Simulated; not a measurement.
# Geometry relaxation, with input and output: H2O

System: H2O.
Method: RKS PBE0-D4/def2-TZVP.

Figures and captions count atoms from 1; the log counts them from 0 in places.

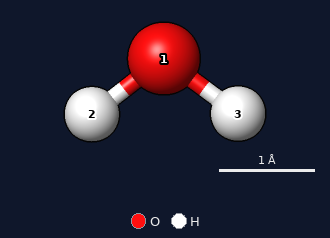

Figure 1. The starting structure (ball-and-stick view, seen on its broad side; atoms are numbered from 1 in the order of the input).

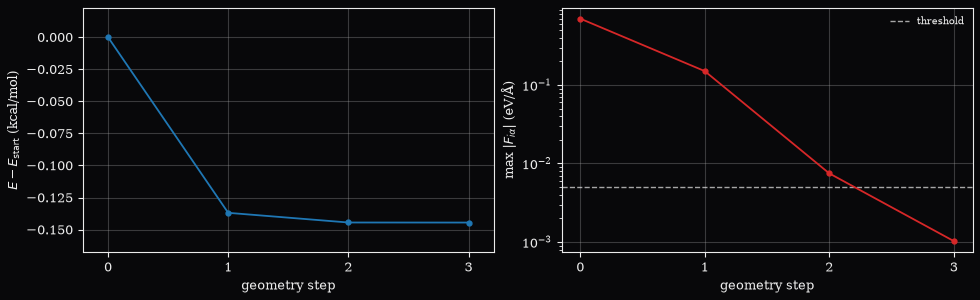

Figure 2. Progress of the relaxation, step by step (the first geometry is step 0 here and step 1 in the log). After 3 geometry steps the energy has fallen by 0.14 kcal/mol. The largest force component goes from 0.7 to 0.001 eV/Å. The atom that moves furthest after the best rigid fit is H3 (0.013 Å). Largest moves by element: H 0.013 Å, O 0.005 Å. Among the contacts that change: O1–H3 0.974 → 0.960 Å. (Atoms are counted from 1 in the order of the input.)

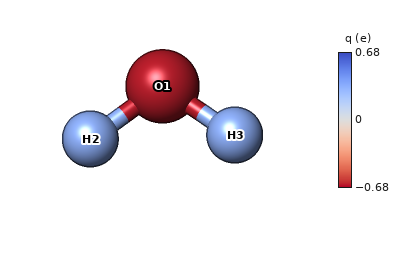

Figure 3. Mulliken charges, as the colour of each atom (ball-and-stick view, seen at a tilt; atoms are numbered from 1 in the order of the input; Mulliken charges depend strongly on the basis). By element: O −0.65 and H +0.32 e.

The input that produced these results follows, with the program's output.

### Input
```yaml
crystal:
  periodic: [false, false, false]
  atoms:
    - {symbol: O, position_ang: [-1.413104, 0.998396, 1.459742]}
    - {symbol: H, position_ang: [-2.328365, 0.990616, 1.173082]}
    - {symbol: H, position_ang: [-1.107258, 0.075408, 1.399687]}
basis:
  gaussian: {orbitals: def2-TZVP}
hamiltonian: {xc: pbe0, dispersion: d4}
relax: {f_tol: 0.005, max_steps: 200}
```

Command:
```bash
dft run in.yaml --threads 8 --pin off --events-out ev --progress --plain --max-ram 19148MiB
```

### The program's output
```
Functional definition: PBE0
  name "PBE0"
  cite "Adamo & Barone, J. Chem. Phys. 110, 6158 (1999) doi:10.1063/1.478522"
  cite "Perdew, Burke & Ernzerhof, Phys. Rev. Lett. 77, 3865 (1996) doi:10.1103/PhysRevLett.77.3865"
  parent pbe
  parameter a = 0.25
  parameter kappa = 0.804
  parameter beta = 0.06672455060314922
  exchange = (1 - a)*pbe_x(kappa = kappa, mu = beta*pi^2/3) + a*exact_x
  correlation = pbe_c(beta = beta)
239 factors; their error is unknown
mean field evaluation 1: about -2074.4239 eV, gradient 5.0e1 eV
mean field evaluation 2: about -2069.5219 eV, gradient 7.3e1 eV
mean field evaluation 4: about -2078.3232 eV, gradient 1.7e-1 eV
mean field evaluation 8: about -2078.3267 eV, gradient 2.5e-1 eV
mean field -2078.32679424 eV, -76.3771009477 hartree, gradient 2.8e-5 eV, S^2 0.000000; 0 other end points of the search recorded, 0 dependent functions left out
the calculation of the forces begins
reference -2078.32680837 eV, -76.3771014672 hartree; 5, 5 occupied and 38, 38 virtual orbitals, 239 factors
relax step   1: F+E_penalty+E_count = -2078.33106664 eV  Δ(F+E_penalty+E_count) = +0.000e0 eV  max|allowed force component| = 7.002e-1 eV/Å  Δτ_max = 0.0000 Å  (23 SCF iters, accepted)
these checks for a lower state are left out or cut short: starts, cluster_reference, orbital_swaps, neighbouring_geometries, increment
239 factors; their error is unknown
mean field evaluation 16: about -2078.3281 eV, gradient 8.4e-1 eV
mean field -2078.33274572 eV, -76.3773196606 hartree, gradient 1.2e-5 eV, S^2 0.000000; 0 other end points of the search recorded, 0 dependent functions left out
the calculation of the forces begins
reference -2078.33275974 eV, -76.3773201759 hartree; 5, 5 occupied and 38, 38 virtual orbitals, 239 factors
relax step   2: F+E_penalty+E_count = -2078.33700377 eV  Δ(F+E_penalty+E_count) = -5.937e-3 eV  max|allowed force component| = 1.501e-1 eV/Å  Δτ_max = 0.0093 Å  (27 SCF iters, accepted)
these checks for a lower state are left out or cut short: starts, cluster_reference, orbital_swaps, neighbouring_geometries, increment
239 factors; their error is unknown
mean field -2078.33307464 eV, -76.3773317483 hartree, gradient 1.2e-5 eV, S^2 0.000000; 0 other end points of the search recorded, 0 dependent functions left out
the calculation of the forces begins
reference -2078.33308865 eV, -76.3773322632 hartree; 5, 5 occupied and 38, 38 virtual orbitals, 239 factors
relax step   3: F+E_penalty+E_count = -2078.33733101 eV  Δ(F+E_penalty+E_count) = -3.272e-4 eV  max|allowed force component| = 7.477e-3 eV/Å  Δτ_max = 0.0034 Å  (27 SCF iters, accepted)
these checks for a lower state are left out or cut short: starts, cluster_reference, orbital_swaps, neighbouring_geometries, increment
239 factors; their error is unknown
mean field evaluation 32: about -2078.3295 eV, gradient 2.5e-1 eV
mean field -2078.33307680 eV, -76.3773318277 hartree, gradient 1.2e-5 eV, S^2 0.000000; 0 other end points of the search recorded, 0 dependent functions left out
the calculation of the forces begins
reference -2078.33309081 eV, -76.3773323423 hartree; 5, 5 occupied and 38, 38 virtual orbitals, 239 factors
relax step   4: F+E_penalty+E_count = -2078.33733255 eV  Δ(F+E_penalty+E_count) = -1.540e-6 eV  max|allowed force component| = 1.026e-3 eV/Å  Δτ_max = 0.0003 Å  (28 SCF iters, accepted)
239 factors; their error is unknown
mean field -2078.33307680 eV, -76.3773318277 hartree, gradient 1.2e-5 eV, S^2 0.000000; 1 other end points of the search recorded, 0 dependent functions left out
the calculation of the forces begins
reference -2078.33309081 eV, -76.3773323423 hartree; 5, 5 occupied and 38, 38 virtual orbitals, 239 factors
Total energy: -2078.33734655 eV, -76.3774887381 hartree
Atom 0 at    -1.408519     0.995878     1.460748 Å, force     0.000719     0.001026     0.000397 eV/Å
Atom 1 at    -2.323988     0.984498     1.173416 Å, force    -0.000244    -0.000609    -0.000179 eV/Å
Atom 2 at    -1.116220     0.084044     1.398347 Å, force    -0.000474    -0.000418    -0.000218 eV/Å
Dipole moment:    -0.229790    -0.340428    -0.128961 e Å
```

### Trajectory as extended XYZ (Å, eV, eV/Å), 4 frames, from step=1 to step=4
```
3
Properties=species:S:1:pos:R:3:forces:R:3 step=1 energy=-2078.33107
O    -1.4131    0.9984    1.4597    0.3213  -0.6151  -0.0034
H    -2.3284    0.9906    1.1731   -0.0049  -0.0851  -0.0159
H    -1.1073    0.0754    1.3997   -0.3164   0.7002   0.0193
3
Properties=species:S:1:pos:R:3:forces:R:3 step=2 energy=-2078.33700
O    -1.4099    0.9959    1.4603    0.0835  -0.1212   0.0056
H    -2.3252    0.9864    1.1734   -0.0060  -0.0289  -0.0067
H    -1.1137    0.0821    1.3988   -0.0776   0.1501   0.0011
3
Properties=species:S:1:pos:R:3:forces:R:3 step=3 energy=-2078.33733
O    -1.4084    0.9961    1.4608   -0.0049  -0.0075  -0.0028
H    -2.3239    0.9843    1.1734    0.0029   0.0033   0.0015
H    -1.1165    0.0841    1.3983    0.0019   0.0042   0.0013
3
Properties=species:S:1:pos:R:3:forces:R:3 step=4 energy=-2078.33733
O    -1.4085    0.9959    1.4607    0.0007   0.0010   0.0004
H    -2.3240    0.9845    1.1734   -0.0002  -0.0006  -0.0002
H    -1.1162    0.0840    1.3983   -0.0005  -0.0004  -0.0002
```

### Summary

- outcome: converged
- total energy: −2078.3373 eV
- mean-field energy: −2078.3331 eV
- dispersion energy: −0.0043 eV
- SCF solution under orbital rotations: stable
- largest force (length of the vector) at the end: 0.001 eV/Å
- dipole moment: 2.07 D
- hardware: 8 threads of Intel Xeon @ 2.50GHz, 54 GiB of memory available, shared host
- wall time: 0.65 s (CPU time 2.8 s)
- peak memory: 0.54 GiB
